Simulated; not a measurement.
## AlSbN₂: geometry relaxation (part 1 of 2)

AlSbN₂ (I-42d, 8 atoms in the cell), computed with DFT PBE, scalar-relativistic, plane waves, PAW, no spin polarisation.

The structure was made by swapping elements on the sites of another compound; it need not be a known phase. It belongs to a series of runs on one base structure; here: In -> Sb on all its sites, cell and atoms relaxed. Figures and captions count atoms from 1; the log counts them from 0 in places.

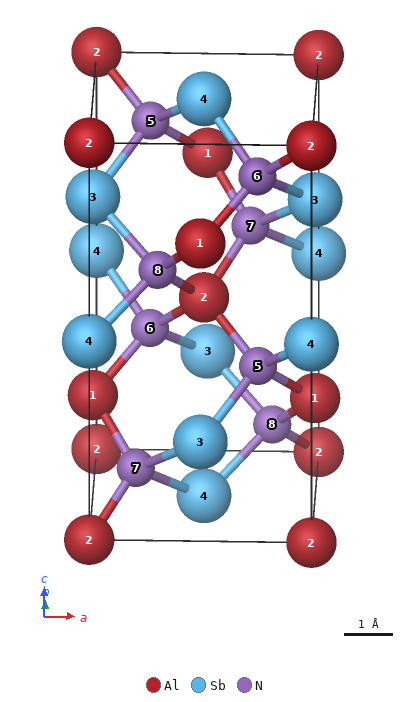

Fig. 1: The structure as given in the input (ball-and-stick view of the cell 2 times as large as that of the calculation, set on its symmetry axes, seen at an oblique angle; atoms are numbered from 1 in the order of the input).

**Summary**

- outcome: converged
- space group (tolerance 0.01 Å): I-42d (122)
- electrons treated: 56
- free energy: −15580.3161 eV
- Fermi energy: 9.913 eV
- gap on the k-point mesh: none (metallic)
- pressure: 0.05 GPa
- final volume: 114.99 Å³
- largest force (length of the vector) at the end: 0.001 eV/Å
- final cell: a = 5.831 Å, b = 5.831 Å, c = 5.831 Å, α = 129.52°, β = 129.52°, γ = 74.17°
- hardware: 2 threads of Intel Xeon @ 2.50GHz (Skylake/Cascade Lake), 189 GiB of memory available, shared host
- wall time: 93 s (CPU time 3 min)
- peak memory: 0.47 GiB

**Input file**
```yaml
crystal:
  lattice:
    - [-2.3607696914, 2.3607696914, 4.6170469223]
    - [2.3607696914, -2.3607696914, 4.6170469223]
    - [2.3607696914, 2.3607696914, -4.6170469223]
  atoms:
    - { symbol: Al, position: [0.75, 0.25, 0.5] }
    - { symbol: Al, position: [0.0, 0.0, 0.0] }
    - { symbol: Sb, position: [0.25, 0.75, 0.5] }
    - { symbol: Sb, position: [0.5, 0.5, 0.0] }
    - { symbol: "N", position: [0.6739479636, 0.125, 0.0489479636] }
    - { symbol: "N", position: [0.0760520364, 0.625, 0.9510520364] }
    - { symbol: "N", position: [0.375, 0.3260520364, 0.4510520364] }
    - { symbol: "N", position: [0.875, 0.9239479636, 0.5489479636] }
basis:
  ecutwfc: 420
kpoints:
  mp_grid: { grid: [6, 6, 6] }
hamiltonian:
  xc: pbe
scf:
  occupations: { method: gaussian, width: 0.1 }
output:
  forces: true
  stress: true
  eigenvalues: true
relax:
  adjacent_minimum: "off"
  f_tol: 0.05
  max_steps: 60
  cell: { stress_tol: 0.5 }
```

Command:
```bash
dft run input.yaml --threads 2 --pin off --max-ram 5120MiB --backend cpu --events-out ev --progress --plain --runs-dir out
```

**The program's output**
```
Engine: dft, x86_64-unknown-linux-gnu
Pseudopotentials: kind: paw
Pseudopotential: Al, paw, valence charge 3, recommended cutoff 420 eV (normal), Al.paw
Pseudopotential: Sb, paw, valence charge 15, recommended cutoff 420 eV (normal), Sb.paw
Pseudopotential: N, paw, valence charge 5, recommended cutoff 420 eV (normal), N.paw
Functional definition: PBE
  parameter kappa = 0.804
  parameter beta = 0.06672455060314922
  exchange = pbe_x(kappa = kappa, mu = beta*pi^2/3)
  correlation = pbe_c(beta = beta)
Crystal: 8 atoms, lattice volume = 102.928 Å³
Basis set: ecut = 420 eV, 2055 PW (Γ), exchange–correlation on 80×80×80 points (8 copies of the dense FFT grid, shifted against one another)
Bands: 36, of which v1, the nominal top of the filled ones, is band 28 counted from 1 (27 counted from 0)
Symmetry: 8 space group operations
Space group: I-42d (ITA 122), of the structure as read, at distance tolerance 4.7e-5 Å
k-points: 30 of 216 (time reversal used)
Non-local potential: Al, projectors of the file, l = 0: 2, l = 1: 2, l = 2: 1
Non-local potential: Sb, projectors of the file, l = 0: 2, l = 1: 2, l = 2: 2, l = 3: 2
Non-local potential: N, projectors of the file, l = 0: 2, l = 1: 2, l = 2: 1
PAW form: soft (Blöchl's): semilocal exchange-correlation on the pseudo side does not see the compensation charge
PAW one-centre angular grid: Al, 110 points (default); XC on 64 Gauss nodes
PAW one-centre angular grid: Sb, 590 points (default); XC on 64 Gauss nodes
PAW one-centre angular grid: N, 110 points (default); XC on 64 Gauss nodes
Initial density: superposition of atomic densities (neutral atoms: chi_scale 0, normalization atom), corrected by the library's trained network
Initial wavefunctions: pseudopotential atomic-orbital guess
Functional: x = pbe(κ = 0.804, μ = 0.2195149727645171), c = pbe(β = 0.06672455060314922)
SCF iter   1: F=—  HF=-15579.293917 eV  |F-HF|=—  |Δ(HF+E_count)|=         —  Δρ=6.39e-3  dr2=7.12e-2  ethr=1.77e-3  ⟨swp⟩=7.0  Hψ=5056  notcnv=0  defer=2
preconditioner: auto → Kerker (q_TF=auto, 2.465 Å⁻¹)  [metal: Δε(μ)=0.118 eV  Ē_g=11.219 eV  σ=0.100 eV  W_gap=0.49  n_scr=30 (ndim 8)  ℏωp=22.0 eV  f_vac=0.000  D(μ)=2.25/eV (n_scr^D=14)]
SCF iter   2: F=—  HF=-15579.287042 eV  |F-HF|=—  |Δ(HF+E_count)|=   6.87e-3  Δρ=4.34e-3  dr2=3.79e-2  ethr=1.27e-4  ⟨swp⟩=1.0  Hψ=1320  notcnv=0  defer=4
SCF iter   3: F=—  HF=-15579.283517 eV  |F-HF|=—  |Δ(HF+E_count)|=   3.52e-3  Δρ=8.67e-4  dr2=5.91e-4  ethr=6.76e-5  ⟨swp⟩=2.0  Hψ=1506  notcnv=0  defer=4
SCF iter   4: F=—  HF=-15579.283517 eV  |F-HF|=—  |Δ(HF+E_count)|=   3.30e-7  Δρ=3.70e-4  dr2=1.85e-4  ethr=1.06e-6  ⟨swp⟩=2.0  Hψ=1857  notcnv=0  defer=4
SCF iter   5: F=—  HF=-15579.283479 eV  |F-HF|=—  |Δ(HF+E_count)|=   3.85e-5  Δρ=1.17e-4  dr2=1.24e-5  ethr=3.31e-7  ⟨swp⟩=2.0  Hψ=1857  notcnv=0  defer=4
SCF iter   6: F=—  HF=-15579.283490 eV  |F-HF|=—  |Δ(HF+E_count)|=   1.12e-5  Δρ=3.48e-5  dr2=1.70e-6  ethr=2.21e-8  ⟨swp⟩=2.0  Hψ=1861  notcnv=0  defer=8
SCF iter   7: F=—  HF=-15579.283490 eV  |F-HF|=—  |Δ(HF+E_count)|=   2.82e-7  Δρ=9.97e-6  dr2=1.37e-7  ethr=3.04e-9  ⟨swp⟩=2.7  Hψ=1731  notcnv=0  defer=8
SCF iter   8: F=-15579.283490 eV  HF=-15579.283490 eV  |F-HF|=8.08e-10  |Δ(HF+E_count)|=   5.15e-9  Δρ=2.13e-6  dr2=5.45e-9  ethr=1.79e-10  ⟨swp⟩=9.9  Hψ=4493  notcnv=0
SCF 1 converged in 8 iterations: F = -15579.283490 eV  dr2 = 5.45e-9
  greatest PAW one-centre occupation: 0.996 electrons in one spin orbital (limit 2), on the Sb atom at site 3 (counted from 0), in its partial waves of l = 2
relax step   1: F+E_penalty+E_count = -15579.28348952 eV  Δ(F+E_penalty+E_count) = +0.000e0 eV  max|allowed force component| = 1.563e0 eV/Å  Δτ_max = 0.0000 Å  P = +17.128 GPa  Ω = 102.928 Å³  (8 SCF iters, dr2 threshold 1.00e-7 eV, accepted)
Crystal: 8 atoms, lattice volume = 113.435 Å³
Basis set: ecut = 420 eV, 2227 PW (Γ), exchange–correlation on 80×80×80 points (8 copies of the dense FFT grid, shifted against one another)
Initial density: handed on by an earlier stage of this run
Initial wavefunctions: those handed on with the density
iter 1 solved again at ethr=7.57e-4 eV; its pass at ethr=3.10e-3 eV (dr2=4.24e-1 eV) is discarded
SCF iter   1: F=—  HF=-15580.320332 eV  |F-HF|=—  |Δ(HF+E_count)|=         —  Δρ=1.87e-2  dr2=4.27e-1  ethr=7.57e-4  ⟨swp⟩=1.1  Hψ=6309  notcnv=0
preconditioner: auto → Kerker (q_TF=auto, 2.425 Å⁻¹)  [metal: Δε(μ)=0.064 eV  Ē_g=10.276 eV  σ=0.100 eV  W_gap=0.34  n_scr=30 (ndim 8)  ℏωp=20.9 eV  f_vac=0.000  D(μ)=2.36/eV (n_scr^D=14)]
SCF iter   2: F=—  HF=-15580.239752 eV  |F-HF|=—  |Δ(HF+E_count)|=   8.06e-2  Δρ=8.81e-3  dr2=1.01e-1  ethr=7.57e-4  ⟨swp⟩=2.3  Hψ=1411  notcnv=0
SCF iter   3: F=—  HF=-15580.217075 eV  |F-HF|=—  |Δ(HF+E_count)|=   2.27e-2  Δρ=1.85e-3  dr2=3.99e-3  ethr=1.80e-4  ⟨swp⟩=2.0  Hψ=1465  notcnv=0
SCF iter   4: F=—  HF=-15580.217700 eV  |F-HF|=—  |Δ(HF+E_count)|=   6.25e-4  Δρ=3.98e-4  dr2=2.13e-4  ethr=7.13e-6  ⟨swp⟩=2.0  Hψ=1445  notcnv=0
SCF iter   5: F=—  HF=-15580.217835 eV  |F-HF|=—  |Δ(HF+E_count)|=   1.35e-4  Δρ=1.13e-4  dr2=2.08e-5  ethr=3.81e-7  ⟨swp⟩=2.6  Hψ=1828  notcnv=0
SCF iter   6: F=—  HF=-15580.217841 eV  |F-HF|=—  |Δ(HF+E_count)|=   6.17e-6  Δρ=3.40e-5  dr2=1.56e-6  ethr=3.71e-8  ⟨swp⟩=2.0  Hψ=1926  notcnv=0
SCF iter   7: F=-15580.217842 eV  HF=-15580.217842 eV  |F-HF|=1.24e-8  |Δ(HF+E_count)|=   3.98e-7  Δρ=9.92e-6  dr2=1.35e-7  ethr=1.43e-9  ⟨swp⟩=6.6  Hψ=4482  notcnv=0
SCF 2 converged in 7 iterations: F = -15580.217842 eV  dr2 = 1.35e-7
relax step   2: F+E_penalty+E_count = -15580.21784163 eV  Δ(F+E_penalty+E_count) = -9.344e-1 eV  max|allowed force component| = 4.878e-1 eV/Å  Δτ_max = 0.0880 Å  P = +1.340 GPa  Ω = 113.435 Å³  energy of the carried Pulay correction = -2.580e-2 eV  (7 SCF iters, dr2 threshold 8.00e-7 eV, accepted)
Crystal: 8 atoms, lattice volume = 115.217 Å³
Basis set: ecut = 420 eV, 2299 PW (Γ), exchange–correlation on 80×80×80 points (8 copies of the dense FFT grid, shifted against one another)
iter 1 solved again at ethr=2.99e-5 eV; its pass at ethr=3.10e-3 eV (dr2=1.67e-2 eV) is discarded
SCF iter   1: F=—  HF=-15580.261439 eV  |F-HF|=—  |Δ(HF+E_count)|=         —  Δρ=3.65e-3  dr2=1.68e-2  ethr=2.99e-5  ⟨swp⟩=1.0  Hψ=5915  notcnv=0
preconditioner: auto → Kerker (q_TF=auto, 2.419 Å⁻¹)  [metal: Δε(μ)=0.072 eV  Ē_g=10.179 eV  σ=0.100 eV  W_gap=0.35  n_scr=30 (ndim 8)  ℏωp=20.8 eV  f_vac=0.000  D(μ)=2.19/eV (n_scr^D=14)]
SCF iter   2: F=—  HF=-15580.258092 eV  |F-HF|=—  |Δ(HF+E_count)|=   3.35e-3  Δρ=1.76e-3  dr2=4.56e-3  ethr=2.99e-5  ⟨swp⟩=1.7  Hψ=1343  notcnv=0
SCF iter   3: F=—  HF=-15580.256924 eV  |F-HF|=—  |Δ(HF+E_count)|=   1.17e-3  Δρ=3.74e-4  dr2=2.64e-4  ethr=8.15e-6  ⟨swp⟩=2.0  Hψ=1444  notcnv=0
SCF iter   4: F=—  HF=-15580.256893 eV  |F-HF|=—  |Δ(HF+E_count)|=   3.14e-5  Δρ=7.68e-5  dr2=9.85e-6  ethr=4.72e-7  ⟨swp⟩=2.0  Hψ=1446  notcnv=0
SCF iter   5: F=—  HF=-15580.256895 eV  |F-HF|=—  |Δ(HF+E_count)|=   1.69e-6  Δρ=2.27e-5  dr2=8.12e-7  ethr=1.76e-8  ⟨swp⟩=2.2  Hψ=1538  notcnv=0
SCF iter   6: F=-15580.256895 eV  HF=-15580.256895 eV  |F-HF|=2.52e-9  |Δ(HF+E_count)|=   8.23e-8  Δρ=6.40e-6  dr2=4.43e-8  ethr=1.43e-9  ⟨swp⟩=6.4  Hψ=4524  notcnv=0
SCF 3 converged in 6 iterations: F = -15580.256895 eV  dr2 = 4.43e-8
relax step   3: F+E_penalty+E_count = -15580.25689480 eV  Δ(F+E_penalty+E_count) = -3.905e-2 eV  max|allowed force component| = 1.774e-1 eV/Å  Δτ_max = 0.0257 Å  P = -0.819 GPa  Ω = 115.217 Å³  energy of the carried Pulay correction = -2.993e-2 eV  (6 SCF iters, dr2 threshold 8.00e-7 eV, accepted)
Crystal: 8 atoms, lattice volume = 114.400 Å³
Basis set: ecut = 420 eV, 2283 PW (Γ), exchange–correlation on 80×80×80 points (8 copies of the dense FFT grid, shifted against one another)
iter 1 solved again at ethr=1.55e-5 eV; its pass at ethr=3.10e-3 eV (dr2=8.69e-3 eV) is discarded
SCF iter   1: F=—  HF=-15580.268677 eV  |F-HF|=—  |Δ(HF+E_count)|=         —  Δρ=2.22e-3  dr2=9.25e-3  ethr=1.55e-5  ⟨swp⟩=1.0  Hψ=4206  notcnv=0
preconditioner: auto → Kerker (q_TF=auto, 2.422 Å⁻¹)  [metal: Δε(μ)=0.036 eV  Ē_g=10.217 eV  σ=0.100 eV  W_gap=0.20  n_scr=30 (ndim 8)  ℏωp=20.8 eV  f_vac=0.000  D(μ)=2.26/eV (n_scr^D=14)]
SCF iter   2: F=—  HF=-15580.267087 eV  |F-HF|=—  |Δ(HF+E_count)|=   1.59e-3  Δρ=1.27e-3  dr2=3.71e-3  ethr=1.55e-5  ⟨swp⟩=1.0  Hψ=1080  notcnv=0
SCF iter   3: F=—  HF=-15580.266100 eV  |F-HF|=—  |Δ(HF+E_count)|=   9.87e-4  Δρ=2.06e-4  dr2=1.15e-4  ethr=6.62e-6  ⟨swp⟩=2.0  Hψ=1381  notcnv=0
SCF iter   4: F=—  HF=-15580.266066 eV  |F-HF|=—  |Δ(HF+E_count)|=   3.44e-5  Δρ=6.50e-5  dr2=1.05e-5  ethr=2.06e-7  ⟨swp⟩=2.4  Hψ=1573  notcnv=0
iter 5 did not close the SCF: its close was put off for the readings that it lacked (scf_convergence_deferred on its scf_iter line)
SCF iter   5: F=-15580.266063 eV  HF=-15580.266063 eV  |F-HF|=1.96e-7  |Δ(HF+E_count)|=   2.85e-6  Δρ=2.32e-5  dr2=5.56e-7  ethr=1.87e-8  ⟨swp⟩=2.5  Hψ=1956  notcnv=0
SCF iter   6: F=-15580.266063 eV  HF=-15580.266063 eV  |F-HF|=1.65e-8  |Δ(HF+E_count)|=   8.79e-8  Δρ=5.46e-6  dr2=3.29e-8  ethr=9.92e-10  ⟨swp⟩=3.2  Hψ=4333  notcnv=0
SCF 4 converged in 6 iterations: F = -15580.266063 eV  dr2 = 3.29e-8
relax step   4: F+E_penalty+E_count = -15580.26606281 eV  Δ(F+E_penalty+E_count) = -9.168e-3 eV  max|allowed force component| = 7.638e-3 eV/Å  Δτ_max = 0.0158 Å  P = +0.190 GPa  Ω = 114.400 Å³  energy of the carried Pulay correction = -2.805e-2 eV  (6 SCF iters, dr2 threshold 8.00e-7 eV, accepted)
Initial wavefunctions: pseudopotential atomic-orbital guess (no wavefunctions were taken with the density)
iter 1 solved again at ethr=5.68e-7 eV; its pass at ethr=3.10e-3 eV (dr2=3.18e-4 eV) is discarded
SCF iter   1: F=—  HF=-15580.313803 eV  |F-HF|=—  |Δ(HF+E_count)|=         —  Δρ=7.21e-4  dr2=1.13e-4  ethr=5.68e-7  ⟨swp⟩=2.8  Hψ=7246  notcnv=0
preconditioner: auto → Kerker (q_TF=auto, 2.422 Å⁻¹)  [metal: Δε(μ)=0.036 eV  Ē_g=10.203 eV  σ=0.100 eV  W_gap=0.20  n_scr=30 (ndim 8)  ℏωp=20.8 eV  f_vac=0.000  D(μ)=2.22/eV (n_scr^D=14)]
SCF iter   2: F=—  HF=-15580.313985 eV  |F-HF|=—  |Δ(HF+E_count)|=   1.82e-4  Δρ=3.61e-4  dr2=1.99e-5  ethr=2.02e-7  ⟨swp⟩=2.0  Hψ=1426  notcnv=0
SCF iter   3: F=—  HF=-15580.314065 eV  |F-HF|=—  |Δ(HF+E_count)|=   8.06e-5  Δρ=5.35e-5  dr2=9.02e-7  ethr=3.55e-8  ⟨swp⟩=2.0  Hψ=1627  notcnv=0
SCF iter   4: F=—  HF=-15580.314068 eV  |F-HF|=—  |Δ(HF+E_count)|=   2.60e-6  Δρ=3.41e-6  dr2=1.78e-8  ethr=1.61e-9  ⟨swp⟩=2.0  Hψ=1624  notcnv=0
iter 5 did not close the SCF: its close was put off for the readings that it lacked (scf_convergence_deferred on its scf_iter line)
SCF iter   5: F=-15580.314068 eV  HF=-15580.314068 eV  |F-HF|=1.29e-9  |Δ(HF+E_count)|=   1.23e-9  Δρ=9.31e-7  dr2=2.28e-9  ethr=3.18e-11  ⟨swp⟩=2.0  Hψ=1513  notcnv=0
SCF iter   6: F=-15580.314068 eV  HF=-15580.314068 eV  |F-HF|=1.27e-10  |Δ(HF+E_count)|=  4.00e-10  Δρ=2.77e-7  dr2=1.43e-10  ethr=4.07e-12  ⟨swp⟩=2.5  Hψ=3835  notcnv=0
SCF 5 converged in 6 iterations: F = -15580.314068 eV  dr2 = 1.43e-10
relax step   5: F+E_penalty+E_count = -15580.31406793 eV  Δ(F+E_penalty+E_count) = -4.801e-2 eV  max|allowed force component| = 1.055e-2 eV/Å  Δτ_max = 0.0000 Å  P = +0.729 GPa  Ω = 114.400 Å³  stress off target by 8.41e-1 GPa  SCF on the basis re-selected at this cell (its energy is not comparable with the rows above)  (6 SCF iters)
basis re-selected at this cell: Δ(F+E_penalty+E_count) = -4.801e-2 eV, ΔP = +0.540 GPa vs the last step (what re-selecting the basis moved, of the pressure what is left beyond the Pulay correction that the steps carried, after the strain that the cell walked since its last selection, with what the two solves' SCF thresholds leave and, on support functions, any second-order correction that the steps lacked; it is no measure of the basis error at this ecutwfc). This SCF's stress stands 8.41e-1 GPa from its target on what of the cell is left free (relax.cell.stress_tol is 5.00e-1 GPa) and its largest allowed force component is 1.06e-2 eV/Å (relax.f_tol is 5.00e-2 eV/Å): not within both, so this SCF does not close the relaxation
Crystal: 8 atoms, lattice volume = 114.994 Å³
iter 1 solved again at ethr=2.65e-6 eV; its pass at ethr=3.10e-3 eV (dr2=1.48e-3 eV) is discarded
SCF iter   1: F=—  HF=-15580.314860 eV  |F-HF|=—  |Δ(HF+E_count)|=         —  Δρ=1.00e-3  dr2=1.56e-3  ethr=2.65e-6  ⟨swp⟩=2.0  Hψ=5027  notcnv=0
preconditioner: auto → Kerker (q_TF=auto, 2.420 Å⁻¹)  [metal: Δε(μ)=0.059 eV  Ē_g=10.163 eV  σ=0.100 eV  W_gap=0.30  n_scr=30 (ndim 8)  ℏωp=20.8 eV  f_vac=0.000  D(μ)=2.27/eV (n_scr^D=14)]
SCF iter   2: F=—  HF=-15580.314614 eV  |F-HF|=—  |Δ(HF+E_count)|=   2.47e-4  Δρ=4.66e-4  dr2=3.99e-4  ethr=2.65e-6  ⟨swp⟩=1.0  Hψ=1080  notcnv=0
SCF iter   3: F=—  HF=-15580.314531 eV  |F-HF|=—  |Δ(HF+E_count)|=   8.24e-5  Δρ=1.04e-4  dr2=2.39e-5  ethr=7.13e-7  ⟨swp⟩=2.2  Hψ=1441  notcnv=0
SCF iter   4: F=—  HF=-15580.314529 eV  |F-HF|=—  |Δ(HF+E_count)|=   2.50e-6  Δρ=2.44e-5  dr2=9.77e-7  ethr=4.27e-8  ⟨swp⟩=2.2  Hψ=1402  notcnv=0
iter 5 did not close the SCF: its close was put off for the readings that it lacked (scf_convergence_deferred on its scf_iter line)
SCF iter   5: F=-15580.314529 eV  HF=-15580.314529 eV  |F-HF|=1.81e-9  |Δ(HF+E_count)|=   5.67e-8  Δρ=6.51e-6  dr2=5.22e-8  ethr=1.74e-9  ⟨swp⟩=2.0  Hψ=1494  notcnv=0
SCF iter   6: F=-15580.314529 eV  HF=-15580.314529 eV  |F-HF|=6.08e-10  |Δ(HF+E_count)|=   1.20e-8  Δρ=1.27e-6  dr2=2.02e-9  ethr=9.32e-11  ⟨swp⟩=1.8  Hψ=2958  notcnv=0
SCF 6 converged in 6 iterations: F = -15580.314529 eV  dr2 = 2.02e-9
relax step   6: F+E_penalty+E_count = -15580.31452881 eV  Δ(F+E_penalty+E_count) = -4.609e-4 eV  max|allowed force component| = 5.575e-4 eV/Å  Δτ_max = 0.0009 Å  P = +0.039 GPa  Ω = 114.994 Å³  energy of the carried Pulay correction = -1.334e-3 eV  (6 SCF iters, dr2 threshold 8.00e-7 eV, accepted)
iter 1 solved again at ethr=3.48e-7 eV; its pass at ethr=3.10e-3 eV (dr2=1.95e-4 eV) is discarded
```
